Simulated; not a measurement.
**Te_C (+1) in a 108-atom cell of SiC (P6_3mc)**

Wanted: the geometry of Te_C at charge +1 in SiC (P6_3mc), and the states that it brings. We take a cell of 108 host atoms with 1 C taken out and 1 Te put in.

Method: plane-wave PAW DFT, r2SCAN and PBEsol; relaxation and single points of a defect supercell at fixed charge in a uniform background.

### 1. The structure

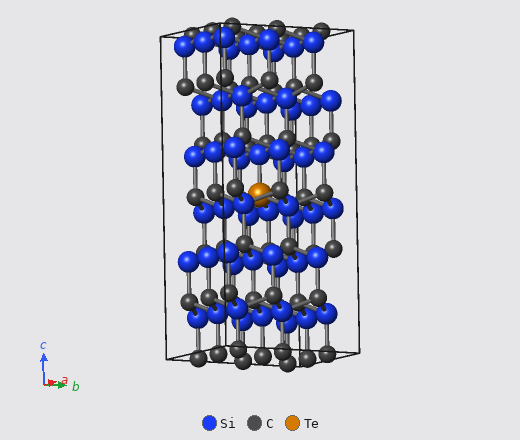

The starting structure, seen slightly off an axis (silicon blue, carbon dark grey, tellurium orange). Some periodic images of atoms are drawn too.

The cell holds 108 atoms: 54 Si, 53 C and 1 Te. Cell: a = 9.236 Å, b = 9.236 Å, c = 15.108 Å, α = 90.0°, β = 90.0°, γ = 120.0°. It derives from SiC (space group P6_3mc). Nearest the centre at fractional (0.667, 0.667, 0.374): Te104 at 0.00 Å, Si62 at 1.88 Å, Si98 at 1.88 Å, Si50 at 1.88 Å, Si101 at 1.89 Å, C70 at 3.08 Å, C106 at 3.08 Å, C58 at 3.08 Å. The cell carries charge +1.

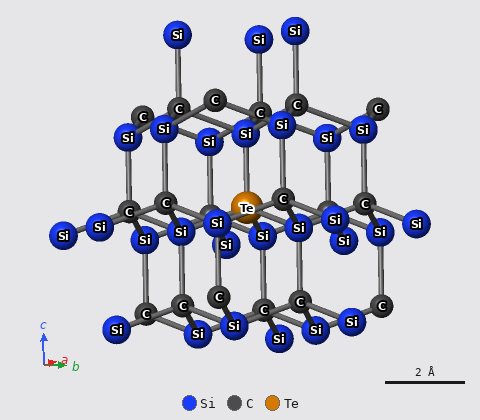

The atoms within 5 Å of the centre.

Screening for the image-charge correction: ε∞ = (7.09, 7.09, 7.35), ε0 = (10.43, 10.43, 10.95), computed on the host (DFPT, PBEsol, on the r2SCAN cell), and a cell off the functional's own equilibrium shifts the ionic part.

The cell's shortest repeat is 9.2 Å.

Spin is on, and the cell's moment is fixed at 1 μB.

### 2. Relaxing the atoms, r2SCAN

Random displacements of about 0.05 Å break the site symmetry at the start, so that the relaxation can reach a distorted minimum if there is one. Forces are taken at one point at (¼, ¼, ¼). The cell holds 1 electron fewer than the neutral one, with a uniform background that keeps it neutral on the whole. The electron count is odd, so at least one spin is unpaired; this run locks the moment at 1 μB.

qp1_M1.relax/input.yaml reads:

```yaml
crystal:
  lattice:
    - [9.23599493, 0.0, 0.0]
    - [-4.61799746, 7.99860624, 0.0]
    - [0.0, 0.0, 15.1078644]
  atoms:
    - { symbol: Si, position: [0.11111111, 0.22222222, 0.8329854] }
    - { symbol: Si, position: [0.22222222, 0.11111111, 0.3329854] }
[... 2 atom lines left out ...]
    - { symbol: Si, position: [0.0, 0.0, 0.49972248] }
[... 2 atom lines left out ...]
    - { symbol: C, position: [0.0, 0.0, 0.37436694] }
[... 5 atom lines left out ...]
    - { symbol: Si, position: [0.22222222, 0.44444444, 0.3329854] }
[... 7 atom lines left out ...]
    - { symbol: C, position: [0.22222222, 0.44444444, 0.20799668] }
    - { symbol: C, position: [0.22222222, 0.44444444, 0.54152848] }
[... 2 atom lines left out ...]
    - { symbol: Si, position: [0.22222222, 0.77777778, 0.3329854] }
[... 1 atom line left out ...]
    - { symbol: Si, position: [0.11111111, 0.88888889, 0.16650102] }
    - { symbol: Si, position: [0.0, 0.66666667, 0.49972248] }
[... 2 atom lines left out ...]
    - { symbol: C, position: [0.0, 0.66666667, 0.37436694] }
[... 1 atom line left out ...]
    - { symbol: C, position: [0.22222222, 0.77777778, 0.20799668] }
[... 3 atom lines left out ...]
    - { symbol: Si, position: [0.55555556, 0.11111111, 0.3329854] }
[... 1 atom line left out ...]
    - { symbol: Si, position: [0.44444444, 0.22222222, 0.16650102] }
[... 9 atom lines left out ...]
    - { symbol: Si, position: [0.55555556, 0.44444444, 0.3329854] }
    - { symbol: Si, position: [0.55555556, 0.44444444, 0.66650102] }
    - { symbol: Si, position: [0.44444444, 0.55555556, 0.16650102] }
    - { symbol: Si, position: [0.33333333, 0.33333333, 0.49972248] }
[... 2 atom lines left out ...]
    - { symbol: C, position: [0.33333333, 0.33333333, 0.37436694] }
[... 1 atom line left out ...]
    - { symbol: C, position: [0.55555556, 0.44444444, 0.20799668] }
    - { symbol: C, position: [0.55555556, 0.44444444, 0.54152848] }
[... 2 atom lines left out ...]
    - { symbol: Si, position: [0.55555556, 0.77777778, 0.3329854] }
    - { symbol: Si, position: [0.55555556, 0.77777778, 0.66650102] }
    - { symbol: Si, position: [0.44444444, 0.88888889, 0.16650102] }
    - { symbol: Si, position: [0.33333333, 0.66666667, 0.49972248] }
[... 2 atom lines left out ...]
    - { symbol: C, position: [0.33333333, 0.66666667, 0.37436694] }
[... 1 atom line left out ...]
    - { symbol: C, position: [0.55555556, 0.77777778, 0.20799668] }
    - { symbol: C, position: [0.55555556, 0.77777778, 0.54152848] }
[... 2 atom lines left out ...]
    - { symbol: Si, position: [0.88888889, 0.11111111, 0.3329854] }
[... 2 atom lines left out ...]
    - { symbol: Si, position: [0.66666667, 0.0, 0.49972248] }
[... 2 atom lines left out ...]
    - { symbol: C, position: [0.66666667, 0.0, 0.37436694] }
[... 1 atom line left out ...]
    - { symbol: C, position: [0.88888889, 0.11111111, 0.20799668] }
    - { symbol: C, position: [0.88888889, 0.11111111, 0.54152848] }
[... 2 atom lines left out ...]
    - { symbol: Si, position: [0.88888889, 0.44444444, 0.3329854] }
[... 1 atom line left out ...]
    - { symbol: Si, position: [0.77777778, 0.55555556, 0.16650102] }
    - { symbol: Si, position: [0.66666667, 0.33333333, 0.49972248] }
[... 2 atom lines left out ...]
    - { symbol: C, position: [0.66666667, 0.33333333, 0.37436694] }
[... 1 atom line left out ...]
    - { symbol: C, position: [0.88888889, 0.44444444, 0.20799668] }
    - { symbol: C, position: [0.88888889, 0.44444444, 0.54152848] }
[... 2 atom lines left out ...]
    - { symbol: Si, position: [0.88888889, 0.77777778, 0.3329854] }
    - { symbol: Si, position: [0.88888889, 0.77777778, 0.66650102] }
    - { symbol: Si, position: [0.77777778, 0.88888889, 0.16650102] }
    - { symbol: Si, position: [0.66666667, 0.66666667, 0.49972248] }
[... 2 atom lines left out ...]
    - { symbol: Te, position: [0.66666667, 0.66666667, 0.37436694] }
[... 1 atom line left out ...]
    - { symbol: C, position: [0.88888889, 0.77777778, 0.20799668] }
    - { symbol: C, position: [0.88888889, 0.77777778, 0.54152848] }
    - { symbol: C, position: [0.77777778, 0.88888889, 0.04152848] }
  host:
    repeats: [3, 3, 1]
    atoms:
      - { symbol: Si, position: [0.33333333, 0.66666667, 0.8329854] }
      - { symbol: Si, position: [0.66666667, 0.33333333, 0.3329854] }
      # ... 10 more atoms of the perfect host
total_charge: 1
basis:
  ecutwfc: 500
  xc_grid: 2
hamiltonian:
  xc: r2scan
  pseudopotentials: { kind: paw, paw: { folder: soft_1 } }
kpoints:
  mp_grid: { grid: [1, 1, 1], shift: [0.25, 0.25, 0.25] }
magnetization:
  spin_polarized: true
  initial_magnetization: 1
  spin_locking: { lock_magnetization: hard }
scf:
  occupations: { method: fixed }
  max_iter: 80
output:
  forces: true
  charged_corrections:
    epsilon: [7.09, 7.09, 7.35]
    static_epsilon: [10.43, 10.43, 10.95]
    defect_position: [0.666667, 0.666667, 0.374367]
relax:
  f_tol: 0.02
  max_steps: 80
  random_displacement: { amplitude: 0.05, seed: 3870 }
checkpoint:
  write: "../qp1_M1.relax.run"
  compress: false
  write_wavefunctions: true
  write_every: 100000
```

On the command line:

```sh
$ dft run input.yaml --threads 4 --pin off --max-ram 15073MiB --backend cpu --events-out ev --progress --plain --runs-dir out
```

Numbers of over 12 decimals in the logs are rounded to 6 here.

Log:

```text
[... repeated set-up lines and file paths are left out, and long positions are rounded to six places ...]
Warning: This run holds its total moment fixed (magnetization.spin_locking.lock_magnetization: hard) and mixes its density by anderson or broyden (scf.mixing.algorithm, typed or taken by auto). [...]
Engine: dft, aarch64-unknown-linux-gnu
Pseudopotentials: kind: paw
Pseudopotential: Si, paw, valence charge 4, recommended cutoff 500 eV (meta_gga), soft_1/Si.paw
Pseudopotential: C, paw, valence charge 4, recommended cutoff 500 eV (meta_gga), soft_1/C.paw
Pseudopotential: Te, paw, valence charge 16, recommended cutoff 500 eV (meta_gga), soft_1/Te.paw
Functional definition: r2SCAN
  parameter k0 = 0.174
  parameter k1 = 0.065
  parameter a1 = 4.9479
  exchange = r2scan_x(k0 = k0, k1 = k1, a1 = a1)
  correlation = r2scan_c
Crystal: 108 atoms, lattice volume = 1116.095 Å³
Basis set: ecut = 500 eV, 28399 PW (Γ), exchange–correlation on 144×144×240 points (8 copies of the dense FFT grid, shifted against one another)
Bands: 330, of which v1, the nominal top of the filled ones, is band 222 counted from 1 (221 counted from 0)
Symmetry: 1 space group operations
k-points: 1
Non-local potential: Si, projectors of the file, l = 0: 2, l = 1: 2, l = 2: 1
Non-local potential: C, projectors of the file, l = 0: 2, l = 1: 2, l = 2: 1
Non-local potential: Te, projectors of the file, l = 0: 2, l = 1: 2, l = 2: 2, l = 3: 1
PAW form: soft (Blöchl's): semilocal exchange-correlation on the pseudo side does not see the compensation charge
PAW frozen core: Si, regenerated for the run's functional (the file was generated under x = pbe(κ = 0.804, μ = 0.219515), c = pbe(β = 0.066725))
PAW frozen core: C, regenerated for the run's functional (the file was generated under x = pbe(κ = 0.804, μ = 0.219515), c = pbe(β = 0.066725))
PAW frozen core: Te, regenerated for the run's functional (the file was generated under x = pbe(κ = 0.804, μ = 0.219515), c = pbe(β = 0.066725))
PAW one-centre angular grid: Si, 302 points (default); XC on 160 Gauss nodes
PAW one-centre angular grid: C, 302 points (default); XC on 219 of its mesh's 2255 points in the sphere
PAW one-centre angular grid: Te, 590 points (default); XC on 160 Gauss nodes
Initial density: superposition of atomic densities (chi_scale 0.1, normalization cell)
Starting moments: Σ|m| = 1 μB on 108 of 108 sites
Initial wavefunctions: pseudopotential atomic-orbital guess
Functional: x = r2scan, c = r2scan; τ floored in thin density (d = 2e-4 eV/Å³)
SCF iter   1: F=—  HF=-54934.735056 eV  |F-HF|=—  |Δ(HF+E_count)|=         —  Δρ=7.25e-2 (↑7.20e-2 ↓7.25e-2)  dr2=2.94e2  dr2_τ=7.44e0  dr2_m=7.70e-3  M=1.000 μB ∫|m|=1.001 μB  β_m=1.20  ethr=3.10e-3  ⟨swp⟩=5.0  Hψ=2248  notcnv=0  defer=208
preconditioner: auto → Resta (q_TF=auto, 2.339 Å⁻¹)  ε∞=3.8  [insulator: Δε(μ)=0.165 eV  Ē_g=13.759 eV  n_scr=244 (ndim 8)  ℏωp=23.1 eV  f_vac=0.000  ε∞_Penn≈3.8]
spin=Collinear: Resta preconditioning applied to the charge; magnetization (m = ρ↑ − ρ↓) channel mixes plain (no charge-response kernel on spin).
SCF iter   2: F=—  HF=-54877.252173 eV  |F-HF|=—  |Δ(HF+E_count)|=    5.75e1  Δρ=4.19e-2 (↑4.19e-2 ↓4.18e-2)  dr2=9.46e1  dr2_τ=4.02e-1  dr2_m=1.84e-3  M=1.000 μB ∫|m|=1.099 μB  β_m=1.20  ethr=3.10e-3  ⟨swp⟩=3.5  Hψ=1124  notcnv=0  defer=213  κ⁻¹=1.0e0(r=1)
SCF iter   3: F=—  HF=-54859.776909 eV  |F-HF|=—  |Δ(HF+E_count)|=    1.75e1  Δρ=1.59e-2 (↑1.59e-2 ↓1.59e-2)  dr2=7.97e0  dr2_τ=3.53e-2  dr2_m=4.85e-4  M=1.000 μB ∫|m|=1.177 μB  β_m=1.20  ethr=3.10e-3  ⟨swp⟩=4.0  Hψ=1124  notcnv=0  defer=213  κ⁻¹=5.9e-2(r=2)
SCF iter   4: F=—  HF=-54860.518517 eV  |F-HF|=—  |Δ(HF+E_count)|=   7.42e-1  Δρ=1.05e-2 (↑1.05e-2 ↓1.05e-2)  dr2=2.94e0  dr2_τ=1.49e-2  dr2_m=7.32e-5  M=1.000 μB ∫|m|=1.175 μB  β_m=1.20  ethr=1.80e-3  ⟨swp⟩=3.0  Hψ=987  notcnv=0  defer=213  κ⁻¹=3.8e-3(r=3)
SCF iter   5: F=—  HF=-54861.002791 eV  |F-HF|=—  |Δ(HF+E_count)|=   4.84e-1  Δρ=1.34e-3 (↑1.32e-3 ↓1.34e-3)  dr2=9.81e-2  dr2_τ=8.07e-4  dr2_m=3.17e-4  M=1.000 μB ∫|m|=1.160 μB  β_m=1.20  ethr=6.64e-4  ⟨swp⟩=4.0  Hψ=899  notcnv=0  defer=213  κ⁻¹=6.0e-5(r=4)
SCF iter   6: F=—  HF=-54860.996121 eV  |F-HF|=—  |Δ(HF+E_count)|=   6.67e-3  Δρ=7.19e-4 (↑7.19e-4 ↓7.12e-4)  dr2=2.23e-2  dr2_τ=1.87e-4  dr2_m=5.64e-5  M=1.000 μB ∫|m|=1.154 μB  β_m=1.20  ethr=2.21e-5  ⟨swp⟩=4.0  Hψ=1014  notcnv=0  defer=213  κ⁻¹=4.9e-5(r=5)
SCF iter   7: F=—  HF=-54861.000906 eV  |F-HF|=—  |Δ(HF+E_count)|=   4.79e-3  Δρ=3.89e-4 (↑3.89e-4 ↓3.83e-4)  dr2=4.06e-3  dr2_τ=2.41e-5  dr2_m=2.91e-5  M=1.000 μB ∫|m|=1.153 μB  β_m=1.20  ethr=5.03e-6  ⟨swp⟩=3.5  Hψ=1008  notcnv=0  defer=213  κ⁻¹=7.9e-6(r=6)
SCF iter   8: F=—  HF=-54861.001638 eV  |F-HF|=—  |Δ(HF+E_count)|=   7.32e-4  Δρ=1.94e-4 (↑1.93e-4 ↓1.94e-4)  dr2=1.20e-3  dr2_τ=6.27e-6  dr2_m=3.19e-6  M=1.000 μB ∫|m|=1.155 μB  β_m=1.20  ethr=9.16e-7  ⟨swp⟩=3.0  Hψ=1001  notcnv=0  defer=213  κ⁻¹=2.1e-6(r=7)
SCF iter   9: F=—  HF=-54861.002108 eV  |F-HF|=—  |Δ(HF+E_count)|=   4.70e-4  Δρ=4.96e-5 (↑4.54e-5 ↓4.96e-5)  dr2=1.10e-4  dr2_τ=8.55e-7  dr2_m=1.17e-6  M=1.000 μB ∫|m|=1.155 μB  β_m=1.20  ethr=2.72e-7  ⟨swp⟩=2.5  Hψ=988  notcnv=0  defer=213  κ⁻¹=5.1e-7(r=8)
SCF iter  10: F=—  HF=-54861.002125 eV  |F-HF|=—  |Δ(HF+E_count)|=   1.71e-5  Δρ=2.11e-5 (↑2.08e-5 ↓2.11e-5)  dr2=2.02e-5  dr2_τ=9.29e-8  dr2_m=5.21e-7  M=1.000 μB ∫|m|=1.155 μB  β_m=1.20  ethr=2.48e-8  ⟨swp⟩=2.5  Hψ=865  notcnv=0  defer=213  κ⁻¹=1.3e-7(r=8)
SCF iter  11: F=—  HF=-54861.002125 eV  |F-HF|=—  |Δ(HF+E_count)|=   2.18e-7  Δρ=1.25e-5 (↑1.25e-5 ↓1.23e-5)  dr2=6.36e-6  dr2_τ=3.28e-8  dr2_m=7.61e-8  M=1.000 μB ∫|m|=1.155 μB  β_m=1.20  ethr=2.26e-9  ⟨swp⟩=5.5  Hψ=2149  notcnv=0  κ⁻¹=8.1e-7(r=8)
SCF iter  12: F=-54861.002125 eV  HF=-54861.002124 eV  |F-HF|=1.13e-7  |Δ(HF+E_count)|=   9.94e-7  Δρ=6.66e-6 (↑6.27e-6 ↓6.66e-6)  dr2=1.26e-6  dr2_τ=8.02e-9  dr2_m=3.54e-8  M=1.000 μB ∫|m|=1.155 μB  ethr=1.44e-9  ⟨swp⟩=4.5  Hψ=1881  notcnv=0
SCF 1 converged in 12 iterations: F = -54861.002125 eV  dr2 = 1.26e-6
  greatest PAW one-centre occupation: 1.000 electrons in one spin orbital (limit 2), on the Te atom at site 103 (counted from 0), in its partial waves of l = 2
relax step   1: F+E_penalty+E_count = -54861.00212451 eV  Δ(F+E_penalty+E_count) = +0.000e0 eV  max|allowed force component| = 3.158e1 eV/Å  Δτ_max = 0.0000 Å  (12 SCF iters, dr2 threshold 1.00e-5 eV, accepted)
[... the SCF cycles and remarks between the steps are left out from here to the last step ...]
[...]
relax step  12: F+E_penalty+E_count = -54882.24225433 eV  Δ(F+E_penalty+E_count) = +4.305e-1 eV  max|allowed force component| = 1.686e0 eV/Å  Δτ_max = 0.1899 Å  (7 SCF iters, dr2 threshold 1.00e-4 eV, rejected (line search))
relax step  13: F+E_penalty+E_count = -54882.68561591 eV  Δ(F+E_penalty+E_count) = -1.288e-2 eV  max|allowed force component| = 1.497e-1 eV/Å  Δτ_max = 0.0184 Å  (13 SCF iters, accepted)
relax step  14: F+E_penalty+E_count = -54882.68982759 eV  Δ(F+E_penalty+E_count) = -4.212e-3 eV  max|allowed force component| = 6.636e-2 eV/Å  Δτ_max = 0.0247 Å  (7 SCF iters, dr2 threshold 4.56e-6 eV, accepted)
relax step  15: F+E_penalty+E_count = -54882.69043876 eV  Δ(F+E_penalty+E_count) = -6.112e-4 eV  max|allowed force component| = 6.784e-3 eV/Å  Δτ_max = 0.0075 Å  (7 SCF iters, dr2 threshold 8.66e-7 eV, accepted)
iter 1 solved again at ethr=2.54e-11 eV; its pass at ethr=3.10e-3 eV (dr2=1.13e-7 eV) is discarded
SCF iter   1: F=—  HF=-54882.690439 eV  |F-HF|=—  |Δ(HF+E_count)|=         —  Δρ=1.82e-6 (↑1.82e-6 ↓1.69e-6)  dr2=1.13e-7  dr2_τ=3.15e-10  dr2_m=1.43e-9  M=1.000 μB ∫|m|=1.149 μB  β_m=1.20  ethr=2.54e-11  ⟨swp⟩=1.0  Hψ=1486  notcnv=0  defer=213
SCF iter   2: F=-54882.690439 eV  HF=-54882.690439 eV  |F-HF|=1.17e-8  |Δ(HF+E_count)|=   1.61e-8  Δρ=1.30e-6 (↑1.30e-6 ↓1.28e-6)  dr2=6.23e-8  dr2_τ=1.79e-10  dr2_m=8.92e-11  M=1.000 μB ∫|m|=1.149 μB  ethr=2.26e-11  ⟨swp⟩=2.0  Hψ=1714  notcnv=0
SCF 16 converged in 2 iterations: F = -54882.690439 eV  dr2 = 6.23e-8
relax step  16: F+E_penalty+E_count = -54882.69043878 eV  Δ(F+E_penalty+E_count) = -1.445e-8 eV  max|allowed force component| = 6.759e-3 eV/Å  Δτ_max = 0.0000 Å  (2 SCF iters, accepted)
NSCF: frozen V_eff on 1 k-points
the band table was solved once a step of the walk had ended and its energy, with any forces and stress, was formed, with the checks that follow a solve (3403 applications of the Hamiltonian). They found nothing against the state; [...]
iter 1 solved again at ethr=1.40e-11 eV; its pass at ethr=3.10e-3 eV (dr2=6.21e-8 eV) is discarded
SCF iter   1: F=—  HF=-54882.690439 eV  |F-HF|=—  |Δ(HF+E_count)|=         —  Δρ=1.30e-6 (↑1.30e-6 ↓1.28e-6)  dr2=6.21e-8  dr2_τ=1.79e-10  dr2_m=9.14e-11  M=1.000 μB ∫|m|=1.149 μB  β_m=1.20  ethr=1.40e-11  ⟨swp⟩=1.0  Hψ=1834  notcnv=0
SCF iter   2: F=-54882.690439 eV  HF=-54882.690439 eV  |F-HF|=9.98e-9  |Δ(HF+E_count)|=   8.09e-9  Δρ=9.79e-7 (↑9.79e-7 ↓9.68e-7)  dr2=3.49e-8  dr2_τ=9.49e-11  dr2_m=5.77e-12  M=1.000 μB ∫|m|=1.149 μB  ethr=1.40e-11  ⟨swp⟩=3.0  Hψ=1123  notcnv=0
SCF 17 converged in 2 iterations: F = -54882.690439 eV  dr2 = 3.49e-8
NSCF: frozen V_eff on 1 k-points
the band table was solved once a step of the walk had ended and its energy, with any forces and stress, was formed, with the checks that follow a solve (2121 applications of the Hamiltonian). They found nothing against the state; [...]
SCF converged after 2 iterations
Stability not checked: this state was not tested for a lower state beside it, because the mixer in use, unlike msr1, does not test its closes by its own steps (another_mixer; see scf.mixing.algorithm and scf.lower_state_search)
Magnetization: 1.0000 μB (222.0000 up, 221.0000 down)
Absolute magnetization: 1.1536 μB (∫|ρ↑−ρ↓|, with the PAW one-centre terms)
Spin contamination: 0.0054 ħ² per cell (⟨S²⟩ above its minimum at these occupations)
Per-site moments (μB) at R_I (Å): [(0.000132188, 0.774635), (0.00690339, 0.770381), (9.048638685672675e-5, 0.774678), [... 105 left out ...]
Free energy (F): -54882.690439 eV
Harris-Foulkes:  -54882.690439 eV  (|F-HF|=9.98e-9)
Internal energy: -54882.690439 eV  (E = F + TS)
E sigma→0 (E₀):  -54882.690439 eV
Fermi energy:    11.612465 (↑ 11.612465, ↓ 9.455661) eV
--- Per-component energies (eV) ---
  E_band       = 1203.458190
  E_kinetic    = 7317.673715
  E_local      = -6884.956205  (includes V_loc(G=0)·N_el)
  E_nonlocal   = 2430.180905
  E_hartree    = 2683.667505
  E_xc         = -5547.652644
  E_vxc        = -6411.329316  (∫ρ·V_xc dr)
  E_paw        = -38074.305487  (= ΣΔE_a)
  E_vpaw       = -914.702666  (= ΣTr[D̂ρ^β])
  E_aug_tail   = 0.000817  (compensation charges beyond the density's cutoff)
  E_vtau       = 299.255397  (kinetic-family band-sum trace: ∫τ·v_τ [+ j·A + Jᵃ·Aᵃ] dr)
  E_ewald      = -16802.143515
  E_core_change = -5.155530  (= ΣΔE_core)
  E_smearing   = -0.000000  (= −TS)
  E_closure    = -0.000000  (closes the sum)
  E_deformation_potential = 18.381261  (in the stress; not in F)
  Σ components = -54882.690439   (vs F -54882.690439, Δ=0.00e0)
--- Forces (eV/Å), atoms counted from 1 ---
  atom   1  Si    -0.00010023    -0.00032068    -0.00037713
  atom   2  Si    -0.00014087    -0.00388036    -0.00231139
  [... 47 atoms left out ...]
  atom  50  Si    -0.00115143     0.00404559     0.00270503
  [... 7 atoms left out ...]
  atom  58  C     -0.00042301    -0.00230975     0.00120323
  [... 3 atoms left out ...]
  atom  62  Si    -0.00468062    -0.00136936    -0.00510503
  [... 5 atoms left out ...]
  atom  68  C      0.00188732    -0.00341768     0.00182333
  [... 1 atom left out ...]
  atom  70  C      0.00167044    -0.00038102    -0.00014786
  [... 9 atoms left out ...]
  atom  80  C      0.00039821     0.00292162     0.00069506
  [... 17 atoms left out ...]
  atom  98  Si     0.00173109     0.00092690    -0.00251755
  [... 2 atoms left out ...]
  atom 101  Si     0.00047313    -0.00171778    -0.00184664
  [... 2 atoms left out ...]
  atom 104  Te     0.00673734    -0.00327917    -0.00204381
  [... 1 atom left out ...]
  atom 106  C     -0.00149642    -0.00126416     0.00003267
  [... 2 atoms left out ...]
  max |Σ_I F_I| component: 2.54e-2 eV/Å
--- Charged-cell corrections in eV (Makov–Payne, q = +1.000 e, ε = [10.430, 10.430, 10.950]) ---
  F (periodic)     = -54882.690439  (uncorrected; the corrections below are reported, never added to it)
  E_corr1          = +0.166523  (monopole, q²α_M/2ε̄L, of the cell on which ε is isotropic)
  F Makov-Payne    = -54882.523916  (F + E_corr1; no measured alignment; for a localised charge, not one spread in a band: unchecked)
  no potential alignment in this run, which stands beside a crystal: run the host's input off dft write-host-input, and read the two finished runs by dft place-levels (neither reads a slab, a wire or a sheet, whose cell leaves a vacuum)
--- Band table (eV) ---
  k-point 0 ↑: bands = ["-27.7263", "-27.7208", "-27.6906", "-27.6720", [... 322 left out ...] "18.3540", "18.4144", "18.4463", "18.4524"]
  k-point 0 ↓: bands = ["-27.7223", "-27.7142", "-27.6844", "-27.6673", [... 322 left out ...] "18.3668", "18.4288", "18.4609", "18.4685"]
--- Relaxed structure (16 steps of the walk, 15 accepted, 0 SCFs on fresh bases) ---
  F+E_penalty+E_count = -54882.69043878 eV   max|allowed force component| = 6.759e-3 eV/Å
  atoms:
    - { symbol: Si, position: [0.111002, 0.221835, 0.833127] }
    - { symbol: Si, position: [0.219926, 0.107359, 0.331122] }
    [... 47 atoms left out ...]
    - { symbol: Si, position: [0.528369, 0.395968, 0.322554] }
    [... 7 atoms left out ...]
    - { symbol: C, position: [0.552027, 0.439441, 0.203067] }
    [... 3 atoms left out ...]
    - { symbol: Si, position: [0.530544, 0.800873, 0.322668] }
    [... 5 atoms left out ...]
    - { symbol: C, position: [0.326624, 0.667034, 0.374579] }
    [... 1 atom left out ...]
    - { symbol: C, position: [0.552110, 0.780381, 0.202995] }
    [... 9 atoms left out ...]
    - { symbol: C, position: [0.665594, 0.005835, 0.374795] }
    [... 17 atoms left out ...]
    - { symbol: Si, position: [0.957246, 0.813563, 0.318259] }
    [... 2 atoms left out ...]
    - { symbol: Si, position: [0.665522, 0.667052, 0.528414] }
    [... 2 atoms left out ...]
    - { symbol: Te, position: [0.676886, 0.672180, 0.373072] }
    [... 1 atom left out ...]
    - { symbol: C, position: [0.890643, 0.779618, 0.201203] }
    [... 2 atoms left out ...]
```

The job ended after 18 min (4 threads of Arm Neoverse V1, shared host; peak memory 5.4 GiB).

(Continued in part 2 of 3.)

[Logs are printed without paths, hosts, clocks, repeated set-up lines and the standing remarks that a program may print on its own settings, such as how far it seeks lower states.]

[Hosts, paths, dates, database ids (printed as entryN), source tags and the programs' standing remarks are cut or masked in the printed files.]

[A defect's name tells the site on which it was built; relaxed atoms can leave that site.]

[For some hosts the program warned that the k-mesh of the response run may be too coarse for force constants and the static dielectric constant; such warnings are not shown here.]
